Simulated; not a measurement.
# As_Cs in CsLuS2 (R-3m), charge +2, part 2 of 2

Wanted: the geometry of As_Cs at charge +2 in CsLuS2 (R-3m), and the states that it brings. We take a cell of 24 host atoms with 1 Cs taken out and 1 As put in.

Plane-wave PAW DFT, PBEsol; relaxation and single points of a defect supercell at fixed charge in a uniform background.

So far: The structure; Relaxing the atoms, PBEsol.

**2. Relaxing the atoms, PBEsol (continued)**

Level of this step: plane-wave PAW DFT, PBEsol; relaxation of all atoms of a defect supercell at fixed charge in a uniform background.

The steps of the relaxation:

| step | energy less that of the first step (eV) | largest force component (eV/Å) |
| --- | --- | --- |
| 1 | 0.0000 | 0.8194 |
| 2 | -0.6686 | 0.4152 |
| 3 | -0.9705 | 0.7521 |
| 4 | -1.3312 | 1.6410 |
| 5 | -1.8788 | 2.2745 |
| 6 | -2.5258 | 2.0009 |
| 7 | -3.1454 | 1.1335 |
| 8 | -3.5555 | 0.3484 |
| 9 | -3.7155 | 0.5033 |
| 10 | -3.7700 | 0.2155 |
| 11 | -3.7843 | 0.0502 |
| 12 | -3.7841 | 0.0552 |
| 13 | -3.7843 | 0.0504 |
| 14 | -3.7841 | 0.0555 |
| 15 | -3.7866 | 0.0199 |

Relaxation steps 12, 14 were tried and not accepted.

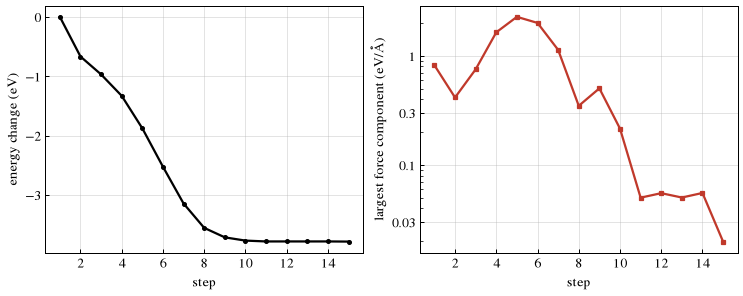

Energy and largest force along the relaxation.

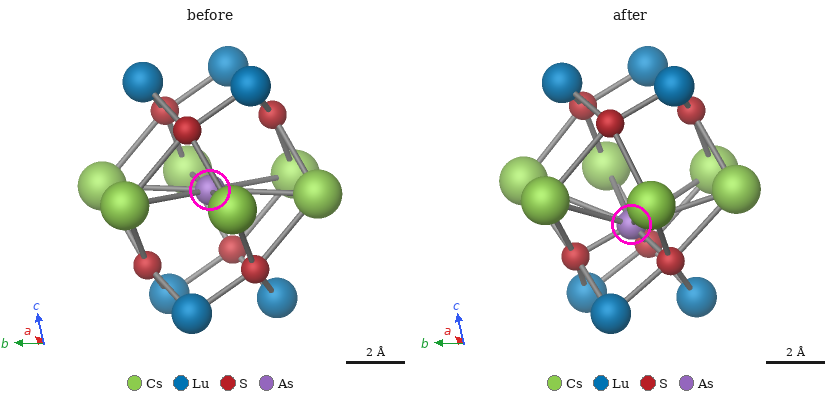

Before and after: the atoms that start within 5 Å of the centre. As21, which moves most, is ringed if it is among them.

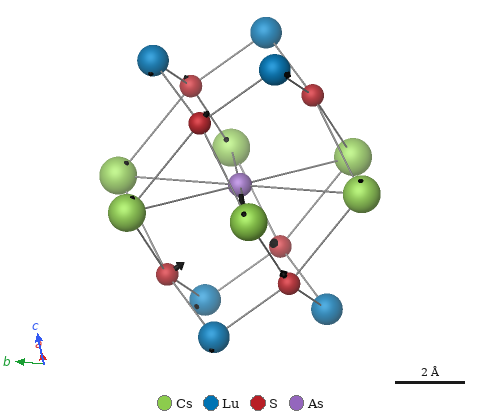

Displacements in the relaxation from the typed sites near the centre, scaled, the mean shift taken out; the longest in the cell stands for 1.31 Å.

The atoms that moved most (Å, from the sites as typed, ahead of the random displacement, the mean shift of all atoms taken out):

| atom | dx | dy | dz | length |
| --- | --- | --- | --- | --- |
| As21 | 0.053 | -0.006 | -1.311 | 1.312 |
| S12 | 0.272 | 0.143 | 0.196 | 0.364 |
| S20 | -0.023 | -0.279 | 0.157 | 0.321 |
| S8 | -0.171 | 0.113 | 0.162 | 0.261 |
| Lu6 | 0.113 | 0.145 | -0.108 | 0.213 |
| S11 | 0.118 | 0.048 | 0.158 | 0.203 |
| Lu2 | -0.130 | -0.090 | -0.003 | 0.158 |
| S15 | -0.013 | -0.060 | 0.108 | 0.125 |

The relaxed structure:

```xyz
24
Lattice="-3.9512 6.8437 0.0000 -11.8537 0.0000 0.0000 -1.9756 1.1406 7.9073" Properties=species:S:1:pos:R:3 pbc="T T T"
Cs    0.0323    0.0360    0.0810
Lu   -4.0775    2.2039    3.9494
S    -2.0249    1.1626    2.6234
S    -5.9587    3.4021    5.4196
Cs   -3.9431   -0.0133    0.0654
Lu   -7.7857    2.4387    3.8448
S    -5.9818    1.1449    2.5668
S   -10.0461    3.5480    5.5452
Cs   -7.8921   -0.0607    0.0737
Lu  -11.8431    2.2233    3.8577
S    -9.7572    1.2014    2.6797
S   -13.5544    3.5775    5.5790
Cs   -1.9091    3.4424    0.0876
Lu   -5.9112    5.7532    4.0614
S    -3.9613    4.5154    2.6297
S    -7.9414    6.8792    5.4038
Cs   -5.9599    3.5025    0.0595
Lu   -9.8602    5.7065    3.8796
S    -7.9162    4.5873    2.5836
S   -11.8729    6.5779    5.5401
As   -9.8218    3.4292   -1.3122
Lu  -13.9062    5.7289    3.8914
S   -11.8930    4.5623    2.6138
S   -15.7935    6.8860    5.4101
```

The largest force component ends at 0.0199 eV/Å, within the tolerance of 0.03 eV/Å. The energy fell by 3.79 eV, counted from the randomly displaced start.

Neighbours of As21 at the end:

| atom | distance (Å) |
| --- | --- |
| S12 | 2.259 |
| S20 | 2.270 |
| S8 | 2.283 |
| Lu18 | 3.524 |
| Lu10 | 3.606 |
| Lu22 | 3.619 |
| S23 | 3.982 |
| Cs17 | 4.099 |
| Cs5 | 4.145 |
| Cs9 | 4.154 |

Among the atoms that came to bonding distance: S8–As21 2.28 Å (from 3.40); S12–As21 2.26 Å (from 3.40); S20–As21 2.27 Å (from 3.40).

**3. Levels and charges at this geometry**

Defect states can disperse in a cell of this size, so the energy is taken again at a 2×2×2 shifted mesh, on the relaxed structure. This run also reports how far each state near the gap is spread.

The sampling is now a 2×2×2 shifted mesh.

qp2.point/input.yaml reads:

```yaml
crystal:
  checkpoint: "../qp2.relax.run"
  host: checkpoint
total_charge: 2
basis:
  ecutwfc: 420
  xc_grid: 2
hamiltonian:
  xc: pbesol
kpoints:
  mp_grid: { grid: [2, 2, 2], shift: [0.5, 0.5, 0.5] }
scf:
  occupations: { method: fermi_dirac, width: 0.01 }
  max_iter: 100
output:
  forces: true
  eigenvalues: true
  charged_corrections:
    epsilon: [5.65, 5.65, 4.94]
    static_epsilon: [14.45, 14.45, 10.27]
    defect_position: [0.5, 0.666667, 0.0]
  eigenstates: { localisation: true }
  populations: true
  band_densities: [{ bands: [v1, v1] }, { bands: [c1, c1] }]
  write_density: true
  write_potential: true
  volumetric_format: npy
  elf: true
checkpoint:
  read: "../qp2.relax.run"
  write: "../qp2.point.run"
  compress: false
  write_wavefunctions: false
  write_every: 100000
```

The run is started by

```sh
$ dft run input.yaml --threads 2 --pin off --max-ram 3768MiB --backend cpu --events-out ev --progress --plain --runs-dir out
```

Numbers of over 12 decimals in the logs are rounded to 6 here.

The log of the run:

```text
[...]
crystal.checkpoint: the structure is that of <dir>, a `relax` run, at its step 15: its result, under pbesol at a charge of 2 e; 24 atoms read, 0 with a starting moment; crystal.structure_sha256 for this input is
Lu: projections on atomic orbitals take those of the free atom [Kr 4d10] 4f14 5s2 5p6 5d1 6s2, of charge +0.00 (hamiltonian.pseudopotentials.projection_atoms); the dataset's partial waves leave at most 5.1e-5 of an orbital's norm unspanned inside its sphere
[...]
Crystal: 24 atoms, lattice volume = 641.465 Å³
Basis set: ecut = 420 eV, 12569 PW (Γ), exchange–correlation on 108×160×120 points (8 copies of the dense FFT grid, shifted against one another)
Bands: 168, of which v1, the nominal top of the filled ones, is band 140 counted from 1 (139 counted from 0)
Symmetry: 1 space group operations
[...]
k-points: 4 of 8 (time reversal used)
[...]
Stability of the state it starts from, as read at its close in the unpolarized treatment: not read negative (Ritz values of 1 − χ₀K, real part plus size of imaginary part, from 0.98 to 1.2, by its mixing steps under no symmetry)
[...]
iter 1 solved again at ethr=2.45e-5 eV; its pass at ethr=3.10e-3 eV (dr2=6.85e-2 eV) is discarded
[...]
SCF iter  10: F=-131087.680318 eV  HF=-131087.680318 eV  |F-HF|=9.90e-9  |Δ(HF+E_count)|=   9.12e-8  Δρ=1.57e-6  dr2=3.63e-8  ethr=3.57e-11  ⟨swp⟩=12.8  Hψ=7092  notcnv=0
SCF 1 converged in 10 iterations: F = -131087.680318 eV  dr2 = 3.63e-8
[...]
SCF converged after 10 iterations
Free energy (F): -131087.680318 eV
[...]
Internal energy: -131087.680318 eV  (E = F + TS)
E sigma→0 (E₀):  -131087.680318 eV
Fermi energy:    8.359521 eV
[...]
--- Forces (eV/Å), atoms counted from 1 ---
  atom   1  Cs     0.05406944     0.01838884     0.04458263
  atom   2  Lu     0.05471232     0.11605944    -0.01172304
  [... 5 atoms left out ...]
  atom   8  S      0.17669333    -0.15620341    -0.15817865
  atom   9  Cs    -0.08336369     0.05100390     0.09676156
  [... 1 atom left out ...]
  atom  11  S     -0.11266458    -0.09217312    -0.15261180
  atom  12  S     -0.23041802    -0.22258897    -0.05816221
  atom  13  Cs    -0.06187493    -0.00499319     0.00263393
  [... 5 atoms left out ...]
  atom  19  S      0.10907733     0.16603413    -0.16448403
  atom  20  S      0.15726823     0.23077887     0.01456704
  atom  21  As    -0.05523424     0.06417058     0.05260149
  [... 1 atom left out ...]
  atom  23  S      0.17472840     0.04814846    -0.07073288
  [... 1 atom left out ...]
  max |Σ_I F_I| component: 3.66e-5 eV/Å
[...]
F Makov-Payne    = n/a  (the rows are of the electrons' constant alone; dft place-levels tells what screens the charge)
[...]
--- Band table (eV) ---
[...]
[... further k-points left out ...]
--- Löwdin populations: 24 sites ---
  site symbol       q [e]
     0     Cs      8.1805
     1     Lu     24.3867
  [... 5 atoms left out ...]
     7      S      6.3211
     8     Cs      8.1869
  [... 1 atom left out ...]
    10      S      6.4289
    11      S      6.3250
    12     Cs      8.1847
  [... 5 atoms left out ...]
    18      S      6.4057
    19      S      6.3199
    20     As     14.4508
  [... 1 atom left out ...]
    22      S      6.4893
  [... 1 atom left out ...]
  spilling = 0.003433 (of n_electrons = 280.000000)
--- Band densities, each state counted as filled ---
  window                                       electrons  max residual (eV)  cut levels
  bands: [v1, v1]                               2.000000             2.6e-9           0
  bands: [c1, c1]                               2.000000             2.9e-4           0
```

It took 79 s on 2 threads of Arm Neoverse V2, shared host; peak memory 1.5 GiB; 2.6 min of CPU time.

Under PBEsol at a 2×2×2 shifted mesh the largest force component on this structure is 0.23 eV/Å, so it isn't at rest in these settings.

From eigenstates.tsv, first k-point; energies on the run's zero. The participation number counts the atoms that a state is spread over, of 24; bands count from 0.

| spin | band | energy (eV) | occupation | participation | largest share on | share |
| --- | --- | --- | --- | --- | --- | --- |
| both | 134 | 6.718 | 2.00 | 11.2 | S4 | 0.19 |
| both | 135 | 6.853 | 2.00 | 11.1 | S24 | 0.18 |
| both | 136 | 7.001 | 2.00 | 9.2 | S15 | 0.20 |
| both | 137 | 7.132 | 2.00 | 13.0 | S23 | 0.15 |
| both | 138 | 7.274 | 2.00 | 12.3 | S23 | 0.13 |
| both | 139 | 7.370 | 2.00 | 12.6 | S23 | 0.14 |
| both | 140 | 9.391 | 0.00 | 6.6 | As21 | 0.31 |
| both | 141 | 9.922 | 0.00 | 6.1 | As21 | 0.34 |
| both | 142 | 9.944 | 0.00 | 5.7 | As21 | 0.36 |
| both | 143 | 10.268 | 0.00 | 19.9 | Lu6 | 0.09 |
| both | 144 | 10.471 | 0.00 | 15.8 | Lu6 | 0.13 |

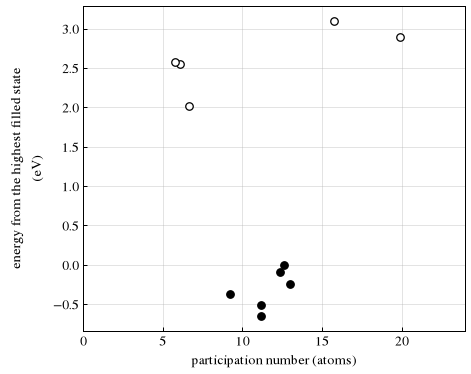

States next to the filling edge at the first k-point: energy against spread. Filled marks are occupied, open marks empty.

Under PBEsol at the first k-point of a 2×2×2 shifted mesh, the highest filled state is spread over 13 of 24 atoms, and the lowest empty one, 2.02 eV above it, is spread over 7 of 24 atoms.

Löwdin populations of the atoms near the centre, and their excess over far atoms of the same element, which can also hold differences between inequivalent host sites (the log counts sites from 0):

| atom | distance from the centre (Å) | electrons | excess |
| --- | --- | --- | --- |
| As21 | 1.31 | 14.451 | - |
| S12 | 3.05 | 6.325 | -0.173 |
| S20 | 3.11 | 6.320 | -0.178 |
| S8 | 3.14 | 6.321 | -0.177 |
| S19 | 3.45 | 6.406 | -0.092 |
| S11 | 3.48 | 6.429 | -0.069 |
| S23 | 3.49 | 6.489 | -0.009 |
| Cs13 | 3.89 | 8.185 | - |

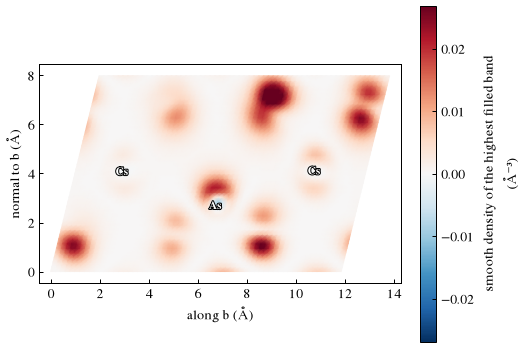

Smooth density of the highest filled band in the bc plane at fractional x = 0.500, through the centre, with atoms of Cs and As within 0.45 Å of it.

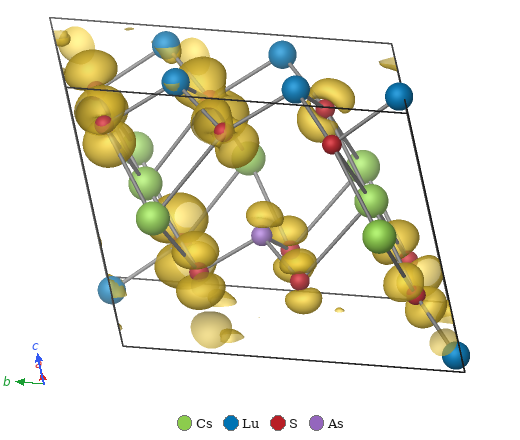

Surface of smooth density of the highest filled band = 0.013 Å⁻³, which holds about 50 % of the integral of its size.

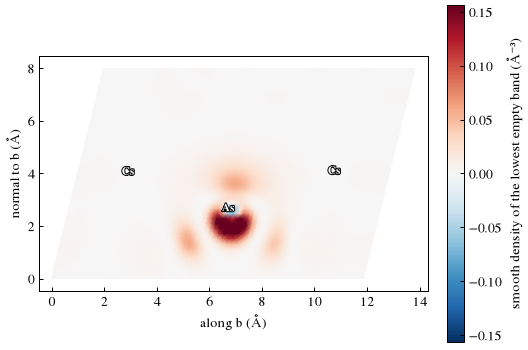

Smooth density of the lowest empty band in the bc plane at fractional x = 0.500, through the centre, with atoms of Cs and As within 0.45 Å of it.

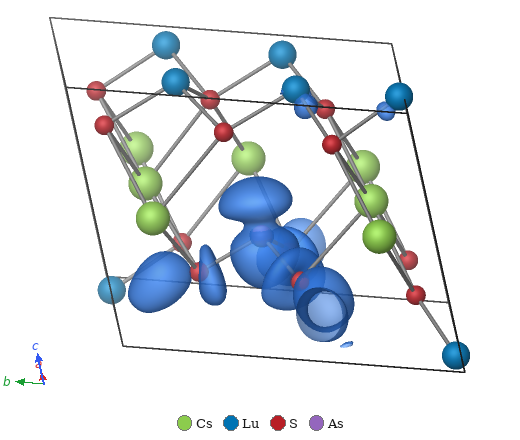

Surfaces of smooth density of the lowest empty band = ±0.016 Å⁻³, which hold about 50 % of the integral of its size. The two colours are the two signs.

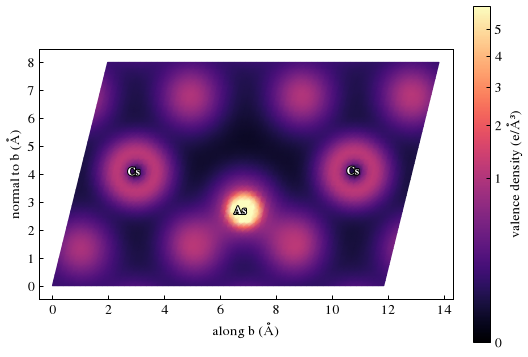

Valence density in the bc plane at fractional x = 0.500, through the centre, with atoms of Cs and As within 0.45 Å of it. It is the smooth field of the valence electrons, not physical close to the nuclei. The colour scale is stretched toward low values.

**4. Results**

```yaml
charge: +2
total_moment: none, the run has no spin polarisation
energy_gained_in_the_first_finished_relaxation_of_this_state_as_set_up: 3.79 eV, from the randomly displaced start
largest_displacement_from_the_ideal_sites: 1.31 Å
neighbours_of_as21: S 2.26, S 2.27, S 2.28, Lu 3.52, Lu 3.61, Lu 3.62 Å
move_of_as21_off_its_site: 1.31 Å
highest_filled_state_at_the_first_k_point: spread over 13 of 24 atoms
lowest_empty_state_at_the_first_k_point: 2.02 eV above it, spread over 7 of 24 atoms
```

At charge +2 the cell relaxes by 3.79 eV from its start (a figure that depends in part on that start) in its first finished relaxation; after the last one (PBEsol) atoms stand up to 1.31 Å from the ideal sites; at the first k-point the highest filled state is spread over 13 of 24 atoms and the lowest empty one lies 2.02 eV above it. The energy fell by 3.787 eV from the randomly displaced start; against the sites as typed, As21 ends farthest off, by 1.31 Å, once the mean shift is taken out. As21 ends 1.31 Å from where it was put, so the defect's name tells the start alone. Keep in mind: the images are only 7.9 Å apart; PBEsol makes the gap too small and tends to spread out bound carriers; spin–orbit coupling, which can matter with heavy atoms, is left out; force components of up to 0.23 eV/Å remain in a run at the final settings.

[Logs are printed without paths, hosts, clocks, repeated set-up lines and the standing remarks that a program may print on its own settings, such as how far it seeks lower states.]

[Hosts, paths, dates, database ids (printed as entryN), source tags and the programs' standing remarks are cut or masked in the printed files.]

[A defect's name tells the site on which it was built; relaxed atoms can leave that site.]

[For some hosts the program warned that the k-mesh of the response run may be too coarse for force constants and the static dielectric constant; such warnings are not shown here.]
